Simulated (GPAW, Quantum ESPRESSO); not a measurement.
# CoO (Fm-3m): the Co K absorption edge

What does one-electron theory with a core hole give for the Co K edge of CoO (Fm-3m)?

Method: X-ray absorption near-edge structure, plane-wave PAW PBE, one-electron final states by a Lanczos continued fraction, in Quantum ESPRESSO 7.5.

An experiment to compare with: “Experimentally validating sabatier plot by molecular level microenvironment customization for oxygen electroreduction” (2024, pmc:11271610). Cobalt porphyrin polymers with different substituents, loaded on conductive carbon, were tested as oxygen reduction catalysts to check a computed Sabatier volcano trend. Their electronic state and activity were examined by X-ray absorption, photoemission, voltammetry, scanning electrochemical microscopy and in situ vibrational spectroscopy. It reports Co K-edge features by XANES at a synchrotron, Si(111) channel-cut monochromator on reference compound used as control for the oxidation state; the values are set beside the results at the end.

## 1. The starting structure

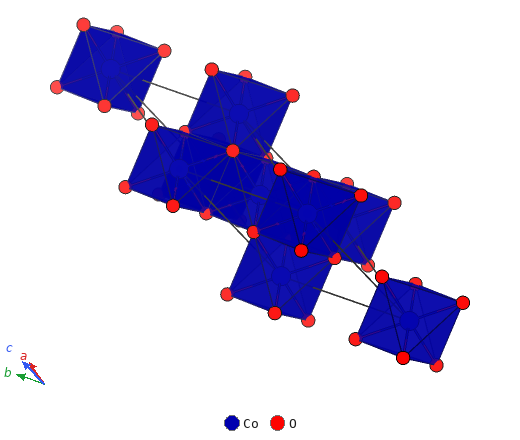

Start, viewed from a free direction; cobalt blue, oxygen red. Some periodic images of atoms are drawn too.

Structure file:

```cif
data_structure
_symmetry_space_group_name_H-M 'P 1'
_symmetry_Int_Tables_number 1
_cell_length_a 5.2211
_cell_length_b 5.2211
_cell_length_c 5.2211
_cell_angle_alpha 33.557
_cell_angle_beta 33.557
_cell_angle_gamma 33.557
_cell_volume 38.74
loop_
_atom_site_label
_atom_site_type_symbol
_atom_site_fract_x
_atom_site_fract_y
_atom_site_fract_z
_atom_site_occupancy
Co1 Co 0.00000 0.00000 0.00000 1
Co2 Co 0.50000 0.50000 0.50000 1
O3 O 0.25000 0.25000 0.25000 1
O4 O 0.75000 0.75000 0.75000 1
```

## 2. Ground state of the crystal

The ground state comes first: it tells whether the system has a gap, which decides how the excited electron is treated.

The PAW data sets are made with ld1.x, with reconstruction data.

Contents of scf.in:

```
&control
   calculation='scf', prefix='x', pseudo_dir='../pp', outdir='tmp', tprnfor=.true.
/
&system
   ibrav=0, nat=4, ntyp=3, nbnd=19
   ecutwfc=51, ecutrho=360
   occupations='smearing', smearing='mv', degauss=0.015
   nspin=2
   starting_magnetization(1)=0.33
   starting_magnetization(2)=-0.33
/
&electrons
   conv_thr=4.0e-08, electron_maxstep=120
   mixing_beta=0.3, mixing_mode='local-TF'
/
ATOMIC_SPECIES
Co3 1.0 Co.pbe-n-kjpaw.UPF
Co2 1.0 Co.pbe-n-kjpaw.UPF
O 1.0 O.pbe-n-kjpaw.UPF
CELL_PARAMETERS angstrom
  2.13150000 2.13150000 4.26300000
  4.26300000 2.13150000 2.13150000
  2.13150000 4.26300000 2.13150000
ATOMIC_POSITIONS crystal
Co3  0.00000000 0.00000000 0.00000000
Co2  0.50000000 0.50000000 0.50000000
O    0.25000000 0.25000000 0.25000000
O    0.75000000 0.75000000 0.75000000
K_POINTS automatic
10 10 10 0 0 0
```

Started as:

```sh
OMP_NUM_THREADS=1 mpirun --oversubscribe --bind-to none -np 4 pw.x -nk 4 -in scf.in > scf.out
```

Output:

```text
     [... banner and references ...]
using ibrav=0 with symmetry is DISCOURAGED, use correct ibrav instead

     G-vector sticks info
     --------------------

     Using Slab Decomposition

     bravais-lattice index     =            0
     lattice parameter (alat)  =       9.8664  a.u.
     unit-cell volume          =     261.4042 (a.u.)^3
     number of atoms/cell      =            4
     number of atomic types    =            3
     number of electrons       =        30.00
     number of Kohn-Sham states=           19
     kinetic-energy cutoff     =      51.0000  Ry
     charge density cutoff     =     360.0000  Ry
     scf convergence threshold =      4.0E-08
     mixing beta               =       0.3000
     number of iterations used =            8  local-TF  mixing
     Exchange-correlation= SLA  PW   PBX  PBC
                           (   1   4   3   4   0   0   0)

     celldm(1)=   9.866425  celldm(2)=   0.000000  celldm(3)=   0.000000
     celldm(4)=   0.000000  celldm(5)=   0.000000  celldm(6)=   0.000000

     crystal axes: (cart. coord. in units of alat)
               a(1) = (   0.408248   0.408248   0.816497 )
               a(2) = (   0.816497   0.408248   0.408248 )
               a(3) = (   0.408248   0.816497   0.408248 )

     reciprocal axes: (cart. coord. in units 2 pi/alat)
               b(1) = ( -0.612372 -0.612372  1.837117 )
               b(2) = (  1.837117 -0.612372 -0.612372 )
               b(3) = ( -0.612372  1.837117 -0.612372 )

     PseudoPot. #1 for Co:     Pseudo is Projector augmented-wave + core cor, Zval =  9.0

     PseudoPot. #2 for Co:     Pseudo is Projector augmented-wave + core cor, Zval =  9.0

     ../pp/O.pbe-n-kjpaw.UPF
     Pseudo is Projector augmented-wave + core cor, Zval =  6.0
     Shape of augmentation charge: PSQ
     Using radial grid of 1095 points,  4 beta functions with:
                l(1) =   0
                l(2) =   0
                l(3) =   1
                l(4) =   1
     Q(r) pseudized with 0 coefficients

     atomic species   valence    mass     pseudopotential
     Co3               9.00     1.00000     Co( 1.00)
     Co2               9.00     1.00000     Co( 1.00)
     O                 6.00     1.00000     O ( 1.00)

     Starting magnetic structure
     atomic species   magnetization
     Co3             0.330
     Co2            -0.330
     O               0.000

     12 Sym. Ops., with inversion, found

   Cartesian axes

     site n.     atom                  positions (alat units)
         1        Co3    tau(   1) = (   0.0000000   0.0000000   0.0000000  )
         2        Co2    tau(   2) = (   0.8164966   0.8164966   0.8164966  )
         3        O      tau(   3) = (   0.4082483   0.4082483   0.4082483  )
         4        O      tau(   4) = (   1.2247449   1.2247449   1.2247449  )

     number of k points=   116  Marzari-Vanderbilt smearing, width (Ry)=  0.0150

     Number of k-points >= 100: set verbosity='high' to print them.

     Dense  grid:    30129 G-vectors     FFT dimensions: (  60,  60,  60)

     Smooth grid:    12817 G-vectors     FFT dimensions: (  45,  45,  45)

     Generating pointlists ...
     new r_m :   0.1684 (alat units)  1.6615 (a.u.) for type    1
     new r_m :   0.1684 (alat units)  1.6615 (a.u.) for type    2
     new r_m :   0.1684 (alat units)  1.6615 (a.u.) for type    3

     Initial potential from superposition of free atoms

     starting charge      29.9994, renormalised to      30.0000
     Starting wfcs are   26 randomized atomic wfcs
     Checking if some PAW data can be deallocated...

     per-process dynamical memory:    80.3 Mb

     Self-consistent Calculation

     iteration #  1     ecut=    51.00 Ry     beta= 0.30
     Davidson diagonalization with overlap
     ethr =  1.00E-02,  avg # of iterations =  2.0

     total energy              =    -407.24248379 Ry
     estimated scf accuracy    <       0.49335919 Ry

     total magnetization       =    -0.02 Bohr mag/cell
     absolute magnetization    =     5.16 Bohr mag/cell

     iteration #  2     ecut=    51.00 Ry     beta= 0.30
     Davidson diagonalization with overlap
     ethr =  1.64E-03,  avg # of iterations =  2.0

     total energy              =    -407.27856079 Ry
     estimated scf accuracy    <       0.15960698 Ry

     total magnetization       =     0.08 Bohr mag/cell
     absolute magnetization    =     5.09 Bohr mag/cell

     iteration #  3     ecut=    51.00 Ry     beta= 0.30
     Davidson diagonalization with overlap
     ethr =  5.32E-04,  avg # of iterations =  2.4

     total energy              =    -407.30869644 Ry
     estimated scf accuracy    <       0.26164638 Ry

     total magnetization       =    -0.80 Bohr mag/cell
     absolute magnetization    =     5.01 Bohr mag/cell

     iteration #  4     ecut=    51.00 Ry     beta= 0.30
     Davidson diagonalization with overlap
     ethr =  5.32E-04,  avg # of iterations =  1.1

     total energy              =    -407.31865095 Ry
     estimated scf accuracy    <       0.00962078 Ry

     total magnetization       =     0.06 Bohr mag/cell
     absolute magnetization    =     5.02 Bohr mag/cell

     iteration #  5     ecut=    51.00 Ry     beta= 0.30
     Davidson diagonalization with overlap
     ethr =  3.21E-05,  avg # of iterations =  8.3

     total energy              =    -407.32633271 Ry
     estimated scf accuracy    <       0.00563969 Ry

     total magnetization       =     0.02 Bohr mag/cell
     absolute magnetization    =     5.08 Bohr mag/cell

[...]
total energy              =    -407.32757398 Ry
[...]
iteration # 14     ecut=    51.00 Ry     beta= 0.30
     Davidson diagonalization with overlap
     ethr =  4.18E-08,  avg # of iterations =  4.2

     total energy              =    -407.32757950 Ry
     estimated scf accuracy    <       0.00000029 Ry

     total magnetization       =     0.00 Bohr mag/cell
     absolute magnetization    =     5.14 Bohr mag/cell

     iteration # 15     ecut=    51.00 Ry     beta= 0.30
     Davidson diagonalization with overlap
     ethr =  9.52E-10,  avg # of iterations =  6.9

     total energy              =    -407.32758129 Ry
     estimated scf accuracy    <       0.00000027 Ry

     total magnetization       =     0.00 Bohr mag/cell
     absolute magnetization    =     5.14 Bohr mag/cell

     iteration # 16     ecut=    51.00 Ry     beta= 0.30
     Davidson diagonalization with overlap
     ethr =  9.07E-10,  avg # of iterations =  2.0

     Magnetic moment per site  (integrated on atomic sphere of radius R)
     atom   1 (R=0.168)  charge=  6.6972  magn=  2.3857
     atom   2 (R=0.168)  charge=  6.6971  magn= -2.3857
     atom   3 (R=0.168)  charge=  5.7569  magn=  0.0000
     atom   4 (R=0.168)  charge=  5.7569  magn=  0.0000

     End of self-consistent calculation

     Number of k-points >= 100: set verbosity='high' to print the bands.

     the Fermi energy is    11.2440 ev

!    total energy              =    -407.32758147 Ry
     total all-electron energy =     -5874.708713 Ry
     estimated scf accuracy    <       0.00000004 Ry
     smearing contrib. (-TS)   =      -0.00118472 Ry
     internal energy E=F+TS    =    -407.32639675 Ry

     The total energy is F=E-TS. E is the sum of the following terms:
     one-electron contribution =     -13.93247519 Ry
     hartree contribution      =      41.55194451 Ry
     xc contribution           =     -80.29124373 Ry
     ewald contribution        =    -162.39521686 Ry
     one-center paw contrib.   =    -192.25940549 Ry

     total magnetization       =     0.00 Bohr mag/cell
     absolute magnetization    =     5.14 Bohr mag/cell

     convergence has been achieved in  16 iterations

     Forces acting on atoms (cartesian axes, Ry/au):

     atom    1 type  1   force =     0.00000000    0.00000000   -0.00000000
     atom    2 type  2   force =    -0.00000000   -0.00000000    0.00000000
     atom    3 type  3   force =    -0.00000216   -0.00000216   -0.00000216
     atom    4 type  3   force =     0.00000216    0.00000216    0.00000216

     Total force =     0.000005     Total SCF correction =     0.000075
     SCF correction compared to forces is large: reduce conv_thr to get better values

     XML data file, charge density, pseudopotentials, collected wavefunctions

=------------------------------------------------------------------------------=
   JOB DONE.
=------------------------------------------------------------------------------=
Note: The following floating-point exceptions are signalling: IEEE_DENORMAL
Note: The following floating-point exceptions are signalling: IEEE_DENORMAL
```

The job ended after 79 s (4 MPI ranks of Intel Xeon 6975P-C (Granite Rapids), shared host; peak memory 0.16 GiB; 5.3 min of CPU time).

Absorbing atoms carry a label of their own (element plus a letter or digit), as the spectrum program needs them as separate species.

The mesh shows no gap, so the system is treated as a metal and the core electron is put at the Fermi level (neutral cell).

Site moments (μB): 2.39, -2.39, 0.00, 0.00.

## 3. Spectrum without a core hole, Co atom 1

Without a hole the spectrum is the empty density of states of the right symmetry on the absorber, weighted by matrix elements. It needs only the small cell and serves as the baseline.

The absorber has 6 O at 2.13 Å (octahedral, site symmetry m-3m).

Contents of xspectra.in:

```
&input_xspectra
   calculation='xanes_dipole', edge='K'
   prefix='x', outdir='tmp', xiabs=1, xe0=11.244
   xonly_plot=.false., x_save_file='xanes.sav'
   xniter=3000, xcheck_conv=20, xerror=0.005
   xcoordcrys=.false., xepsilon(1)=1, xepsilon(2)=0, xepsilon(3)=0
/
&plot
   xnepoint=413, xemin=-10, xemax=45, terminator=.true., cut_occ_states=.true.
   xgamma=0.4
/
&pseudos
   filecore='../Co.wfc'
/
&cut_occ
   cut_desmooth=0.1, cut_stepl=0.05, cut_stepu=0.05, cut_ierror=1e-5
/
9 9 9 0 0 0
```

Started as:

```sh
OMP_NUM_THREADS=1 mpirun --oversubscribe --bind-to none -np 4 xspectra.x -nk 4 -in xspectra.in > xspectra.out
```

Output:

```text
     [... banner and references ...]
Reading input_file

     calculation: xanes_dipole

     xepsilon  [cartesian coordinates]:   1.000000   0.000000   0.000000

     xonly_plot: FALSE
        => complete calculation: Lanczos + spectrum plot

     filecore (core-wavefunction file): ../Co.wfc

     main plot parameters:
        cut_occ_states: TRUE
        gamma_mode:  constant
        -> using xgamma [eV]:  0.40
        xemin [eV]: -10.00
        xemax [eV]:  45.00
        xnepoint:  413
        xe0 [eV]:  11.244000 (energy zero read in input file)

[...]
... Begin STEP 2 ...

     The spectrum is calculated using the following parameters:
        xe0 [eV]:   11.2440
        the occupied states are elimintate from the spectrum
        xemin [eV]: -10.00
        xemax [eV]:  45.00
        xnepoint:  413
        constant broadening parameter [eV]:    0.400
        Core level energy [eV]:  -7709.
         (from electron binding energy of neutral atoms in X-ray data booklet)

     Cross-section successfully written in xanes.dat

     ... End STEP 2 ...

                                END JOB XSpectra

Note: The following floating-point exceptions are signalling: IEEE_DENORMAL
Note: The following floating-point exceptions are signalling: IEEE_DENORMAL
```

The job ended after 2.6 min (4 MPI ranks; peak memory 0.17 GiB).

The core hole lives too briefly for so narrow a line (tabulated full width 1.3 eV). The run keeps xgamma small, and the tables are broadened afterwards: Lorentzian half width 0.67 eV up to 4 eV, rising linearly to 1.75 eV at 25 eV (not a setting of the program: the run's 0.4 eV curve was folded afterwards with a further Lorentzian).

The Co K spectrum, Co atom 1, no core hole (energy from the energy zero of the input (xe0, at the border of filled and empty states); intensity scaled to a mean of 1 over the first 20 eV; folded afterwards to Lorentzian half width 0.67 eV up to 4 eV, rising linearly to 1.75 eV at 25 eV; the points at xe0, where the cut of filled states can leave a spike, are interpolated):

| E (eV) | intensity |
| --- | --- |
| -2.0 | 0.05 |
| -0.5 | 0.07 |
| 1.0 | 0.12 |
| 2.5 | 0.14 |
| 4.0 | 0.23 |
| 5.5 | 0.46 |
| 7.0 | 0.58 |
| 8.5 | 0.70 |
| 10.0 | 1.25 |
| 11.5 | 1.41 |
| 13.0 | 1.73 |
| 14.5 | 2.48 |
| 16.0 | 1.86 |
| 17.5 | 1.24 |
| 19.0 | 1.02 |
| 20.5 | 0.93 |
| 22.0 | 0.89 |
| 23.5 | 0.87 |
| 25.0 | 0.87 |
| 26.5 | 1.00 |
| 28.0 | 1.24 |
| 29.5 | 1.36 |
| 31.0 | 1.17 |

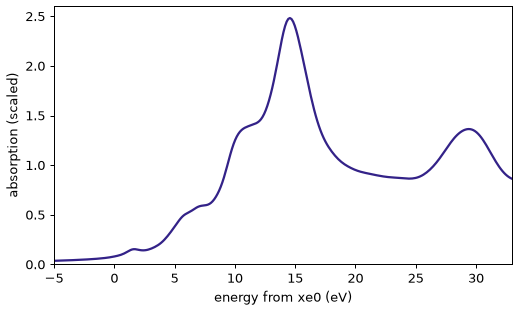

The Co K edge, Co atom 1, no core hole: main maxima at 14.6 and 29.4 eV.

Main maxima below 30 eV (height): 14.6 eV (2.48) and 29.4 eV (1.36). A K edge sees empty p states. The first eV above the zero hold little dipole weight, as the lowest empty bands are of d character; the main edge, of 4p character, rises through 0.6 near 8 eV above the zero.

## 4. Supercell without a hole, the energy reference

The photon energy needs a difference of total energies, so the cell and mesh of the coming hole run are first run without a hole.

Contents of scf.in:

```
&control
   calculation='scf', prefix='x', pseudo_dir='../pp', outdir='tmp', tprnfor=.true.
/
&system
   ibrav=0, nat=16, ntyp=3, nbnd=74
   ecutwfc=51, ecutrho=360
   occupations='smearing', smearing='mv', degauss=0.015
   nspin=2
   starting_magnetization(1)=0.33
   starting_magnetization(2)=-0.33
/
&electrons
   conv_thr=1.6e-07, electron_maxstep=120
   mixing_beta=0.3, mixing_mode='local-TF'
/
ATOMIC_SPECIES
Co 1.0 Co.pbe-n-kjpaw.UPF
Co2 1.0 Co.pbe-n-kjpaw.UPF
O 1.0 O.pbe-n-kjpaw.UPF
CELL_PARAMETERS angstrom
  -4.26300000 4.26300000 0.00000000
  4.26300000 0.00000000 4.26300000
  0.00000000 4.26300000 -4.26300000
ATOMIC_POSITIONS crystal
Co   0.00000000 0.00000000 0.00000000
Co   0.00000000 0.00000000 0.50000000
Co   0.50000000 0.00000000 0.00000000
Co   0.50000000 0.00000000 0.50000000
Co2  0.50000000 0.50000000 0.50000000
Co2  0.50000000 0.50000000 0.00000000
Co2  0.00000000 0.50000000 0.50000000
Co2  0.00000000 0.50000000 0.00000000
O    0.25000000 0.75000000 0.25000000
O    0.25000000 0.75000000 0.75000000
O    0.75000000 0.75000000 0.25000000
O    0.75000000 0.75000000 0.75000000
O    0.75000000 0.25000000 0.75000000
O    0.75000000 0.25000000 0.25000000
O    0.25000000 0.25000000 0.75000000
O    0.25000000 0.25000000 0.25000000
K_POINTS automatic
5 5 5 0 0 0
```

Started as:

```sh
OMP_NUM_THREADS=1 mpirun --oversubscribe --bind-to none -np 4 pw.x -nk 4 -in scf.in > scf.out
```

Output:

```text
     [... banner and references ...]
[banner, memory and clock lines left out]
Found identity + (  0.0000  0.0000 -0.5000) symmetry
     This is a supercell, fractional translations are disabled
     using ibrav=0 with symmetry is DISCOURAGED, use correct ibrav instead

     G-vector sticks info

     bravais-lattice index     =            0
     lattice parameter (alat)  =      11.3928  a.u.
[...]
SCF correction compared to forces is large: reduce conv_thr to get better values

     XML data file, charge density, pseudopotentials, collected wavefunctions

Note: The following floating-point exceptions are signalling: IEEE_DENORMAL
Note: The following floating-point exceptions are signalling: IEEE_DENORMAL
Note: The following floating-point exceptions are signalling: IEEE_DENORMAL
Note: The following floating-point exceptions are signalling: IEEE_DENORMAL
[key lines of the parts left out:]
!    total energy              =   -1629.31032729 Ry
total magnetization       =     0.00 Bohr mag/cell
the Fermi energy is    11.2448 ev
convergence has been achieved in  22 iterations
```

Run time: 3.5 min. Hardware: 4 MPI ranks; peak memory 0.36 GiB.

Reference energy: -319717.936 eV with the cores included.

[end of part 1 of 3]

[Banner, clock and machine lines of the logs are left out without a mark of their own.]

[Logs are printed without paths, hosts, clocks, repeated set-up lines and the standing remarks that a program may print on its own settings, such as how far it seeks lower states.]

[Hosts, paths, dates, database ids (printed as entryN), source tags and the programs' standing remarks are cut or masked in the printed files.]

[Lists of maxima count a maximum above −3 eV only where it reaches 4 % of the highest in the window and stands out from its surroundings by 2 % of it (1.5 % where it reaches 55 %); shoulders and weaker maxima are passed over, and of the rest the first, up to two pre-edge ones and the few strongest are named.]
